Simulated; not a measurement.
**C: a line through a two-coordinate scan**

How does the energy of C (P6_3/mmc, No. 194; 4 atoms in the cell) vary with amplitude of mode 10 (1264 cm⁻¹), at amplitude of mode 4 (527 cm⁻¹) = −0.060 Å?

A COD entry behind a cell of this session may itself be a prediction, so a difference from it is no test against experiment.

Program: an electronic-structure code. Level of theory: DFT PBE, scalar-relativistic, plane waves, PAW. These are calculated values, not measurements.

10 further runs of the same task are left out: 10 set aside as unsound or not needed.

**1. The system as given**

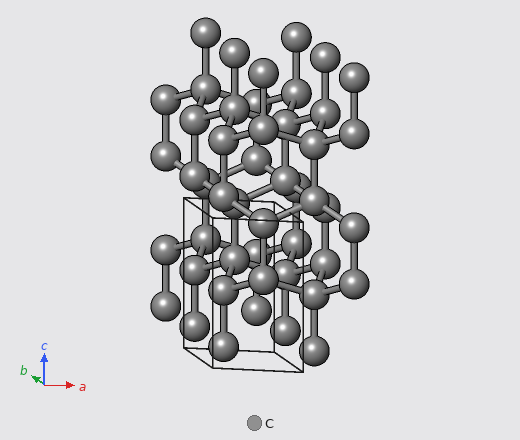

The starting structure, seen slightly off an axis (carbon grey). 2×3×2 cells are drawn.

Structure file:

```cif
data_structure
_symmetry_space_group_name_H-M 'P6_3/mmc'
_symmetry_Int_Tables_number 194
_cell_length_a 2.5116
_cell_length_b 2.5116
_cell_length_c 4.1803
_cell_angle_alpha 90.000
_cell_angle_beta 90.000
_cell_angle_gamma 120.000
_cell_volume 22.84
loop_
_atom_site_label
_atom_site_type_symbol
_atom_site_symmetry_multiplicity
_atom_site_Wyckoff_symbol
_atom_site_fract_x
_atom_site_fract_y
_atom_site_fract_z
_atom_site_occupancy
C1 C 4 f 0.33333 0.66667 0.06273 1
```

This cell was relaxed beforehand with the same method: volume 5.71 Å³/atom, gap on the mesh 3.36 eV.

**2. What is varied**

The energy is mapped over two normal modes frozen in (zone-centre modes of the cell shown).

- amplitude of mode 4 (527 cm⁻¹), largest displacement: 9 values from −0.060 to 0.060 Å
- amplitude of mode 10 (1264 cm⁻¹), largest displacement: 9 values from −0.060 to 0.060 Å

Nothing else is relaxed (the cell and all other modes fixed). Energies count from the relaxed high-symmetry cell. Points are written as (first, second).

The modes come from a phonon run on the reference cell, made beforehand.

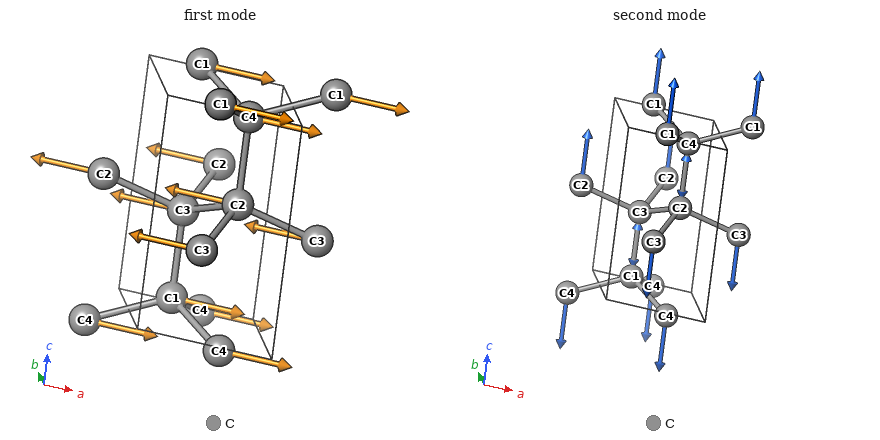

The reference structure; its two panels give the patterns of the first and the second mode as arrows.

Displacement patterns for an amplitude of 1 (Å):

| atom | x1 | y1 | z1 | x2 | y2 | z2 |
| --- | --- | --- | --- | --- | --- | --- |
| C1 | 1.000 | 0.000 | 0.000 | 0.000 | 0.000 | 1.000 |
| C2 | -1.000 | 0.000 | 0.000 | 0.000 | 0.000 | 1.000 |
| C3 | -1.000 | 0.000 | 0.000 | 0.000 | 0.000 | -1.000 |
| C4 | 1.000 | 0.000 | 0.000 | 0.000 | 0.000 | -1.000 |

**3. Grid point (−0.060 Å, −0.060 Å)**

input.yaml

```yaml
crystal:
  lattice:
    - [2.5116408682, 0.0, 0.0]
    - [-1.2558204341, 2.175144797, 0.0]
    - [0.0, 0.0, 4.1802948982]
  atoms:
    - { symbol: C, position: [0.3094445677, 0.6666666667, 0.0483783529] }
    - { symbol: C, position: [0.6905554323, 0.3333333333, 0.5483783529] }
    - { symbol: C, position: [0.3572220989, 0.6666666667, 0.4516216471] }
    - { symbol: C, position: [0.6427779011, 0.3333333333, 0.9516216471] }
basis:
  ecutwfc: 520.0
kpoints:
  mp_grid: { grid: [12, 12, 6] }
hamiltonian:
  xc: pbe
  pseudopotentials: { kind: paw, paw: { folder: soft_1 } }
scf:
  occupations: { method: gaussian, width: 0.05 }
output:
  forces: true
  stress: true
  eigenvalues: true
```

On the command line:

```
$ dft run input.yaml --threads 1 --pin off --max-ram 2048MiB --backend cpu --events-out ev --progress --plain --runs-dir out
```

What it wrote:

```text
Warning: RAYON_NUM_THREADS=1 ignored (pool sized by the plan → 1); use --threads N
Engine: dft, aarch64-unknown-linux-gnu
Pseudopotentials: kind: paw
Pseudopotential: C, paw, valence charge 4, recommended cutoff 420 eV (normal), <dir>
Functional definition: PBE
  parameter kappa = 0.804
  parameter beta = 0.06672455060314922
  exchange = pbe_x(kappa = kappa, mu = beta*pi^2/3)
  correlation = pbe_c(beta = beta)
Crystal: 4 atoms, lattice volume = 22.838 Å³
Basis set: ecut = 520 eV, 627 PW (Γ), exchange–correlation on 40×40×64 points (8 copies of the dense FFT grid, shifted against one another)
Bands: 12, of which v1, the nominal top of the filled ones, is band 8 counted from 1 (7 counted from 0)
Symmetry: 4 space group operations
Space group: C2221 (ITA 20), of the structure as read, at distance tolerance 2.8e-5 Å
k-points: 172 of 864 (time reversal used)
Non-local potential: C, projectors of the file, l = 0: 2, l = 1: 2, l = 2: 1
PAW form: soft (Blöchl's): semilocal exchange-correlation on the pseudo side does not see the compensation charge
PAW one-centre angular grid: C, 110 points (default); XC on 64 Gauss nodes
Initial density: superposition of atomic densities (chi_scale 0.1, normalization cell)
Initial wavefunctions: pseudopotential atomic-orbital guess
Functional: x = pbe(κ = 0.804, μ = 0.2195149727645171), c = pbe(β = 0.06672455060314922)
SCF iter   1: F=—  HF=-1003.747889 eV  |F-HF|=—  |Δ(HF+E_count)|=         —  Δρ=1.39e-1  dr2=3.10e0  ethr=3.10e-3  ⟨swp⟩=5.4  Hψ=11409  notcnv=0
preconditioner: auto → none  [insulator: Δε(μ)=2.000 eV  Ē_g=16.797 eV  σ=0.050 eV  W_gap=1.00  n_scr=2 (ndim 8)  ℏωp=31.1 eV  f_vac=0.000  D(μ)=0.00/eV (n_scr^D=0)  ε∞_Penn≈4.4]
SCF iter   2: F=—  HF=-1002.750648 eV  |F-HF|=—  |Δ(HF+E_count)|=   9.97e-1  Δρ=5.78e-2  dr2=4.91e-1  ethr=3.10e-3  ⟨swp⟩=2.0  Hψ=5379  notcnv=0
SCF iter   3: F=—  HF=-1002.621838 eV  |F-HF|=—  |Δ(HF+E_count)|=   1.29e-1  Δρ=4.91e-3  dr2=1.93e-3  ethr=3.07e-3  ⟨swp⟩=3.0  Hψ=4112  notcnv=0
SCF iter   4: F=—  HF=-1002.622868 eV  |F-HF|=—  |Δ(HF+E_count)|=   1.03e-3  Δρ=2.85e-4  dr2=6.61e-6  ethr=1.21e-5  ⟨swp⟩=2.3  Hψ=3589  notcnv=0
SCF iter   5: F=—  HF=-1002.622851 eV  |F-HF|=—  |Δ(HF+E_count)|=   1.70e-5  Δρ=3.52e-5  dr2=1.05e-7  ethr=4.13e-8  ⟨swp⟩=2.0  Hψ=3354  notcnv=0
SCF iter   6: F=-1002.622851 eV  HF=-1002.622851 eV  |F-HF|=3.04e-9  |Δ(HF+E_count)|=   1.61e-7  Δρ=5.04e-6  dr2=2.55e-9  ethr=6.25e-10  ⟨swp⟩=5.4  Hψ=10171  notcnv=0
SCF 1 converged in 6 iterations: F = -1002.622851 eV  dr2 = 2.55e-9
SCF converged after 6 iterations
Free energy (F): -1002.622851 eV
Harris-Foulkes:  -1002.622851 eV  (|F-HF|=3.04e-9)
Internal energy: -1002.622851 eV  (E = F + TS)
E sigma→0 (E₀):  -1002.622851 eV
Fermi energy:    16.111476 eV
--- Per-component energies (eV) ---
  E_band       = 68.002391
  E_kinetic    = 359.336558
  E_local      = -226.849683  (includes V_loc(G=0)·N_el)
  E_nonlocal   = 92.209326
  E_hartree    = 54.814660
  E_xc         = -190.733566
  E_vxc        = -235.546997  (∫ρ·V_xc dr)
  E_paw        = -399.879502  (= ΣΔE_a)
  E_vpaw       = -30.775881  (= ΣTr[D̂ρ^β])
  E_aug_tail   = 0.000008  (compensation charges beyond the density's cutoff)
  E_ewald      = -691.520653
  E_smearing   = -0.000000  (= −TS)
  E_closure    = 0.000000  (closes the sum)
  Σ components = -1002.622851   (vs F -1002.622851, Δ=0.00e0)
--- Forces (eV/Å), atoms counted from 1 ---
  atom   1  C      0.66193995     0.01461474     3.25375195
  atom   2  C     -0.66193995    -0.01461474     3.25375195
  atom   3  C     -0.66193995     0.01461474    -3.25375195
  atom   4  C      0.66193995    -0.01461474    -3.25375195
  max |Σ_I F_I| component: 1.11e-16 eV/Å
--- Stress (GPa, compression-positive) ---
        2.494674       0.000000       0.000000
        0.000000       3.653599       0.000000
        0.000000       0.000000      11.101910
  P = ⅓ Tr σ = 5.7501 GPa (57.501 kbar)
--- Band table (eV; the first three rows and the last of 172) ---
  k-point 0: bands = ["-8.2433", "-2.9982", "0.5847", "10.0808", "10.1013", "12.4455", "12.5016", "15.1609", "17.0620", "19.1102", "19.1325", "21.4186"]
  k-point 1: bands = ["-8.0566", "-3.9089", "1.8323", "10.2088", "10.2252", "12.2389", "12.2867", "13.1434", "18.4942", "19.3434", "19.3592", "21.3609"]
  k-point 2: bands = ["-7.4996", "-5.3449", "4.2650", "10.1442", "10.5760", "10.5931", "11.7273", "11.7559", "19.8827", "19.9562", "19.9615", "21.1647"]
  k-point 171: bands = ["-2.2321", "-2.2321", "2.6633", "2.6633", "5.0808", "5.0808", "9.7077", "9.7077", "19.4053", "19.4053", "23.7045", "23.7045"]
```

Wall time 11 s (1 thread of Arm Neoverse N1, shared host); peak memory 0.33 GiB.

That is 0.515 eV from the zero.

**4. The run at (−0.060 Å, −0.045 Å)**

input.yaml

```yaml
crystal:
  lattice:
    - [2.5116408682, 0.0, 0.0]
    - [-1.2558204341, 2.175144797, 0.0]
    - [0.0, 0.0, 4.1802948982]
  atoms:
    - { symbol: C, position: [0.3094445677, 0.6666666667, 0.0519666165] }
    - { symbol: C, position: [0.6905554323, 0.3333333333, 0.5519666165] }
    - { symbol: C, position: [0.3572220989, 0.6666666667, 0.4480333835] }
    - { symbol: C, position: [0.6427779011, 0.3333333333, 0.9480333835] }
basis:
  ecutwfc: 520.0
kpoints:
  mp_grid: { grid: [12, 12, 6] }
hamiltonian:
  xc: pbe
  pseudopotentials: { kind: paw, paw: { folder: soft_1 } }
scf:
  occupations: { method: gaussian, width: 0.05 }
output:
  forces: true
  stress: true
  eigenvalues: true
```

On the command line:

```
$ dft run input.yaml --threads 1 --pin off --max-ram 2048MiB --backend cpu --events-out ev --progress --plain --runs-dir out
```

What it wrote:

```text
[... 28 lines left out ...]
SCF 1 converged in 6 iterations: F = -1002.799426 eV  dr2 = 2.32e-9
SCF converged after 6 iterations
Free energy (F): -1002.799426 eV
Harris-Foulkes:  -1002.799426 eV  (|F-HF|=1.36e-9)
Internal energy: -1002.799426 eV  (E = F + TS)
E sigma→0 (E₀):  -1002.799426 eV
Fermi energy:    16.052267 eV
--- Per-component energies (eV) ---
  E_band       = 68.236812
  E_kinetic    = 359.041165
  E_local      = -225.654462  (includes V_loc(G=0)·N_el)
  E_nonlocal   = 92.063339
  E_hartree    = 54.509297
  E_xc         = -190.698165
  E_vxc        = -235.503891  (∫ρ·V_xc dr)
  E_paw        = -399.837405  (= ΣΔE_a)
  E_vpaw       = -30.727726  (= ΣTr[D̂ρ^β])
  E_aug_tail   = 0.000008  (compensation charges beyond the density's cutoff)
  E_ewald      = -692.223204
  E_smearing   = -0.000000  (= −TS)
  E_closure    = -0.000000  (closes the sum)
  Σ components = -1002.799426   (vs F -1002.799426, Δ=0.00e0)
--- Forces (eV/Å), atoms counted from 1 ---
  atom   1  C      0.69379965     0.01544566     2.61235647
  atom   2  C     -0.69379965    -0.01544566     2.61235647
  atom   3  C     -0.69379965     0.01544566    -2.61235647
  atom   4  C      0.69379965    -0.01544566    -2.61235647
  max |Σ_I F_I| component: 1.11e-16 eV/Å
--- Stress (GPa, compression-positive) ---
        1.578427       0.000000       0.000000
        0.000000       2.791239       0.000000
        0.000000       0.000000       6.697666
  P = ⅓ Tr σ = 3.6891 GPa (36.891 kbar)
--- Band table (eV; the first three rows and the last of 172) ---
  k-point 0: bands = ["-8.2268", "-2.9192", "0.4418", "10.1819", "10.2027", "12.6695", "12.7290", "14.6418", "17.4627", "18.9845", "19.0059", "21.4636"]
  k-point 1: bands = ["-8.0400", "-3.8649", "1.7206", "10.3140", "10.3304", "12.4459", "12.4961", "12.8889", "18.6494", "19.2383", "19.2523", "21.4113"]
  k-point 2: bands = ["-7.4824", "-5.3200", "4.1603", "9.9858", "10.6938", "10.7087", "11.8994", "11.9290", "19.8922", "19.9002", "19.9789", "21.2296"]
  k-point 171: bands = ["-2.2062", "-2.2062", "2.7124", "2.7124", "5.1942", "5.1942", "9.5115", "9.5115", "19.7542", "19.7542", "23.6510", "23.6510"]
```

Run time: 11 s. Hardware: 1 thread of Arm Neoverse N1, shared host; peak memory 0.33 GiB.

That is 0.339 eV from the zero.

**5. The run at (−0.060 Å, −0.030 Å)**

input.yaml

```yaml
crystal:
  lattice:
    - [2.5116408682, 0.0, 0.0]
    - [-1.2558204341, 2.175144797, 0.0]
    - [0.0, 0.0, 4.1802948982]
  atoms:
    - { symbol: C, position: [0.3094445677, 0.6666666667, 0.0555548801] }
    - { symbol: C, position: [0.6905554323, 0.3333333333, 0.5555548801] }
    - { symbol: C, position: [0.3572220989, 0.6666666667, 0.4444451199] }
    - { symbol: C, position: [0.6427779011, 0.3333333333, 0.9444451199] }
basis:
  ecutwfc: 520.0
kpoints:
  mp_grid: { grid: [12, 12, 6] }
hamiltonian:
  xc: pbe
  pseudopotentials: { kind: paw, paw: { folder: soft_1 } }
scf:
  occupations: { method: gaussian, width: 0.05 }
output:
  forces: true
  stress: true
  eigenvalues: true
```

On the command line:

```
$ dft run input.yaml --threads 1 --pin off --max-ram 2048MiB --backend cpu --events-out ev --progress --plain --runs-dir out
```

What it wrote:

```text
[... 28 lines left out ...]
SCF 1 converged in 6 iterations: F = -1002.933999 eV  dr2 = 2.19e-9
SCF converged after 6 iterations
Free energy (F): -1002.933999 eV
Harris-Foulkes:  -1002.933999 eV  (|F-HF|=8.80e-11)
Internal energy: -1002.933999 eV  (E = F + TS)
E sigma→0 (E₀):  -1002.933999 eV
Fermi energy:    15.809137 eV
--- Per-component energies (eV) ---
  E_band       = 68.453392
  E_kinetic    = 358.783654
  E_local      = -224.562961  (includes V_loc(G=0)·N_el)
  E_nonlocal   = 91.941363
  E_hartree    = 54.218643
  E_xc         = -190.662480
  E_vxc        = -235.460159  (∫ρ·V_xc dr)
  E_paw        = -399.800720  (= ΣΔE_a)
  E_vpaw       = -30.685613  (= ΣTr[D̂ρ^β])
  E_aug_tail   = 0.000008  (compensation charges beyond the density's cutoff)
  E_ewald      = -692.851506
  E_smearing   = -0.000000  (= −TS)
  E_closure    = 0.000000  (closes the sum)
  Σ components = -1002.933999   (vs F -1002.933999, Δ=0.00e0)
--- Forces (eV/Å), atoms counted from 1 ---
  atom   1  C      0.71784121     0.01632933     1.85409011
  atom   2  C     -0.71784121    -0.01632933     1.85409011
  atom   3  C     -0.71784121     0.01632933    -1.85409011
  atom   4  C      0.71784121    -0.01632933    -1.85409011
  max |Σ_I F_I| component: 2.22e-16 eV/Å
--- Stress (GPa, compression-positive) ---
        0.656071       0.000000       0.000000
        0.000000       1.905448       0.000000
        0.000000       0.000000       3.334161
  P = ⅓ Tr σ = 1.9652 GPa (19.652 kbar)
--- Band table (eV; the first three rows and the last of 172) ---
  k-point 0: bands = ["-8.2121", "-2.8351", "0.2830", "10.2807", "10.3018", "12.9042", "12.9677", "14.1239", "17.8888", "18.8444", "18.8649", "21.5147"]
  k-point 1: bands = ["-8.0252", "-3.8217", "1.5983", "10.4169", "10.4334", "12.5881", "12.6604", "12.7133", "18.8732", "19.1226", "19.1345", "21.4691"]
  k-point 2: bands = ["-7.4671", "-5.2970", "4.0442", "9.7999", "10.8101", "10.8241", "12.0743", "12.1049", "19.8225", "19.8341", "20.1137", "21.3060"]
  k-point 171: bands = ["-2.1841", "-2.1841", "2.7580", "2.7580", "5.3083", "5.3083", "9.3204", "9.3204", "20.0813", "20.0813", "23.6077", "23.6077"]
```

Run time: 11 s. Hardware: 1 thread of Arm Neoverse N1, shared host; peak memory 0.33 GiB.

On the map this point reads 0.204 eV.

**6. Grid point (−0.060 Å, −0.015 Å)**

input.yaml

```yaml
crystal:
  lattice:
    - [2.5116408682, 0.0, 0.0]
    - [-1.2558204341, 2.175144797, 0.0]
    - [0.0, 0.0, 4.1802948982]
  atoms:
    - { symbol: C, position: [0.3094445677, 0.6666666667, 0.0591431437] }
    - { symbol: C, position: [0.6905554323, 0.3333333333, 0.5591431437] }
    - { symbol: C, position: [0.3572220989, 0.6666666667, 0.4408568563] }
    - { symbol: C, position: [0.6427779011, 0.3333333333, 0.9408568563] }
basis:
  ecutwfc: 520.0
kpoints:
  mp_grid: { grid: [12, 12, 6] }
hamiltonian:
  xc: pbe
  pseudopotentials: { kind: paw, paw: { folder: soft_1 } }
scf:
  occupations: { method: gaussian, width: 0.05 }
output:
  forces: true
  stress: true
  eigenvalues: true
```

On the command line:

```
$ dft run input.yaml --threads 1 --pin off --max-ram 2048MiB --backend cpu --events-out ev --progress --plain --runs-dir out
```

What it wrote:

```text
[... 28 lines left out ...]
SCF 1 converged in 6 iterations: F = -1003.019641 eV  dr2 = 1.52e-9
SCF converged after 6 iterations
Free energy (F): -1003.019641 eV
Harris-Foulkes:  -1003.019641 eV  (|F-HF|=3.04e-10)
Internal energy: -1003.019641 eV  (E = F + TS)
E sigma→0 (E₀):  -1003.019641 eV
Fermi energy:    15.379450 eV
--- Per-component energies (eV) ---
  E_band       = 68.642963
  E_kinetic    = 358.573867
  E_local      = -223.612109  (includes V_loc(G=0)·N_el)
  E_nonlocal   = 91.848630
  E_hartree    = 53.950614
  E_xc         = -190.627510
  E_vxc        = -235.416950  (∫ρ·V_xc dr)
  E_paw        = -399.771126  (= ΣΔE_a)
  E_vpaw       = -30.651485  (= ΣTr[D̂ρ^β])
  E_aug_tail   = 0.000008  (compensation charges beyond the density's cutoff)
  E_ewald      = -693.382016
  E_smearing   = -0.000000  (= −TS)
  E_closure    = 0.000000  (closes the sum)
  Σ components = -1003.019641   (vs F -1003.019641, Δ=0.00e0)
--- Forces (eV/Å), atoms counted from 1 ---
  atom   1  C      0.73325781     0.01722867     0.98187534
  atom   2  C     -0.73325781    -0.01722867     0.98187534
  atom   3  C     -0.73325781     0.01722867    -0.98187534
  atom   4  C      0.73325781    -0.01722867    -0.98187534
  max |Σ_I F_I| component: 3.47e-18 eV/Å
--- Stress (GPa, compression-positive) ---
       -0.184648       0.000000       0.000000
        0.000000       1.083113       0.000000
        0.000000       0.000000       1.057636
  P = ⅓ Tr σ = 0.6520 GPa (6.520 kbar)
--- Band table (eV; the first three rows and the last of 172) ---
  k-point 0: bands = ["-8.1997", "-2.7460", "0.1081", "10.3752", "10.3968", "13.1486", "13.2165", "13.6085", "18.3398", "18.6893", "18.7090", "21.5720"]
  k-point 1: bands = ["-8.0127", "-3.7805", "1.4663", "10.5158", "10.5320", "12.2507", "12.8808", "12.9367", "18.9960", "19.0057", "19.1569", "21.5341"]
  k-point 2: bands = ["-7.4543", "-5.2769", "3.9170", "9.5887", "10.9226", "10.9365", "12.2498", "12.2812", "19.7477", "19.7636", "20.2857", "21.3937"]
  k-point 171: bands = ["-2.1672", "-2.1672", "2.7983", "2.7983", "5.4216", "5.4216", "9.1365", "9.1365", "20.3699", "20.3699", "23.5786", "23.5786"]
```

It took 12 s on 1 thread of Arm Neoverse N1, shared host; peak memory 0.33 GiB.

Energy on the map's scale: 0.118 eV.

**7. Point (−0.060 Å, 0.000 Å)**

input.yaml

```yaml
crystal:
  lattice:
    - [2.5116408682, 0.0, 0.0]
    - [-1.2558204341, 2.175144797, 0.0]
    - [0.0, 0.0, 4.1802948982]
  atoms:
    - { symbol: C, position: [0.3094445677, 0.6666666667, 0.0627314073] }
    - { symbol: C, position: [0.6905554323, 0.3333333333, 0.5627314073] }
    - { symbol: C, position: [0.3572220989, 0.6666666667, 0.4372685927] }
    - { symbol: C, position: [0.6427779011, 0.3333333333, 0.9372685927] }
basis:
  ecutwfc: 520.0
kpoints:
  mp_grid: { grid: [12, 12, 6] }
hamiltonian:
  xc: pbe
  pseudopotentials: { kind: paw, paw: { folder: soft_1 } }
scf:
  occupations: { method: gaussian, width: 0.05 }
output:
  forces: true
  stress: true
  eigenvalues: true
```

On the command line:

```
$ dft run input.yaml --threads 1 --pin off --max-ram 2048MiB --backend cpu --events-out ev --progress --plain --runs-dir out
```

What it wrote:

```text
Warning: RAYON_NUM_THREADS=1 ignored (pool sized by the plan → 1); use --threads N
[... 8 set-up lines as earlier in the session ...]
Crystal: 4 atoms, lattice volume = 22.838 Å³
Basis set: ecut = 520 eV, 627 PW (Γ), exchange–correlation on 40×40×64 points (8 copies of the dense FFT grid, shifted against one another)
Bands: 12, of which v1, the nominal top of the filled ones, is band 8 counted from 1 (7 counted from 0)
[... 2 set-up lines as earlier in the session ...]
k-points: 172 of 864 (time reversal used)
[... 6 set-up lines as earlier in the session ...]
SCF iter   1: F=—  HF=-1004.136528 eV  |F-HF|=—  |Δ(HF+E_count)|=         —  Δρ=1.37e-1  dr2=3.03e0  ethr=3.10e-3  ⟨swp⟩=5.3  Hψ=11169  notcnv=0
preconditioner: auto → none  [insulator: Δε(μ)=4.411 eV  Ē_g=16.965 eV  σ=0.050 eV  W_gap=1.00  n_scr=2 (ndim 8)  ℏωp=31.1 eV  f_vac=0.000  D(μ)=0.00/eV (n_scr^D=0)  ε∞_Penn≈4.4]
SCF iter   2: F=—  HF=-1003.150893 eV  |F-HF|=—  |Δ(HF+E_count)|=   9.86e-1  Δρ=5.47e-2  dr2=4.24e-1  ethr=3.10e-3  ⟨swp⟩=2.0  Hψ=5391  notcnv=0
SCF iter   3: F=—  HF=-1003.048706 eV  |F-HF|=—  |Δ(HF+E_count)|=   1.02e-1  Δρ=5.95e-3  dr2=2.63e-3  ethr=2.65e-3  ⟨swp⟩=3.0  Hψ=4124  notcnv=0
SCF iter   4: F=—  HF=-1003.049613 eV  |F-HF|=—  |Δ(HF+E_count)|=   9.06e-4  Δρ=2.58e-4  dr2=6.29e-6  ethr=1.64e-5  ⟨swp⟩=2.1  Hψ=3172  notcnv=0
SCF iter   5: F=—  HF=-1003.049613 eV  |F-HF|=—  |Δ(HF+E_count)|=   1.91e-7  Δρ=3.24e-5  dr2=5.92e-8  ethr=6.25e-10  ⟨swp⟩=7.2  Hψ=11954  notcnv=0
SCF iter   6: F=-1003.049613 eV  HF=-1003.049613 eV  |F-HF|=2.19e-10  |Δ(HF+E_count)|=   1.38e-7  Δρ=2.36e-6  dr2=8.66e-10  ethr=3.70e-10  ⟨swp⟩=2.3  Hψ=7533  notcnv=0
SCF 1 converged in 6 iterations: F = -1003.049613 eV  dr2 = 8.66e-10
SCF converged after 6 iterations
Free energy (F): -1003.049613 eV
Harris-Foulkes:  -1003.049613 eV  (|F-HF|=2.19e-10)
Internal energy: -1003.049613 eV  (E = F + TS)
E sigma→0 (E₀):  -1003.049613 eV
Fermi energy:    15.134104 eV
--- Per-component energies (eV) ---
  E_band       = 68.796213
  E_kinetic    = 358.422516
  E_local      = -222.841824  (includes V_loc(G=0)·N_el)
  E_nonlocal   = 91.790729
  E_hartree    = 53.714088
  E_xc         = -190.594446
  E_vxc        = -235.375638  (∫ρ·V_xc dr)
  E_paw        = -399.750496  (= ΣΔE_a)
  E_vpaw       = -30.627505  (= ΣTr[D̂ρ^β])
  E_aug_tail   = 0.000009  (compensation charges beyond the density's cutoff)
  E_ewald      = -693.790189
  E_smearing   = -0.000000  (= −TS)
  E_closure    = 0.000000  (closes the sum)
  Σ components = -1003.049613   (vs F -1003.049613, Δ=0.00e0)
--- Forces (eV/Å), atoms counted from 1 ---
  atom   1  C      0.73916279     0.01810624    -0.00105916
  atom   2  C     -0.73916279    -0.01810624    -0.00105916
  atom   3  C     -0.73916279     0.01810624     0.00105916
  atom   4  C      0.73916279    -0.01810624     0.00105916
  max |Σ_I F_I| component: 3.47e-18 eV/Å
--- Stress (GPa, compression-positive) ---
       -0.860142       0.000000       0.000000
        0.000000       0.406759       0.000000
        0.000000       0.000000      -0.063507
  P = ⅓ Tr σ = -0.1723 GPa (-1.723 kbar)
--- Band table (eV; the first three rows and the last of 172) ---
  k-point 0: bands = ["-8.1904", "-2.6526", "-0.0827", "10.4637", "10.4857", "13.0967", "13.4018", "13.4748", "18.5183", "18.5373", "18.8147", "21.6355"]
  k-point 1: bands = ["-8.0034", "-3.7430", "1.3257", "10.6087", "10.6242", "11.8860", "13.1052", "13.1642", "18.8590", "18.8664", "19.4917", "21.6062"]
  k-point 2: bands = ["-7.4448", "-5.2608", "3.7795", "9.3545", "11.0295", "11.0434", "12.4231", "12.4554", "19.6687", "19.6896", "20.4921", "21.4923"]
  k-point 171: bands = ["-2.1570", "-2.1570", "2.8317", "2.8317", "5.5327", "5.5327", "8.9619", "8.9619", "20.5999", "20.5999", "23.5492", "23.5492"]
```

Run time: 12 s. Hardware: 1 thread of Arm Neoverse N1, shared host; peak memory 0.33 GiB.

Energy on the map's scale: 0.089 eV.

(Part 1 of 2 ends here.)
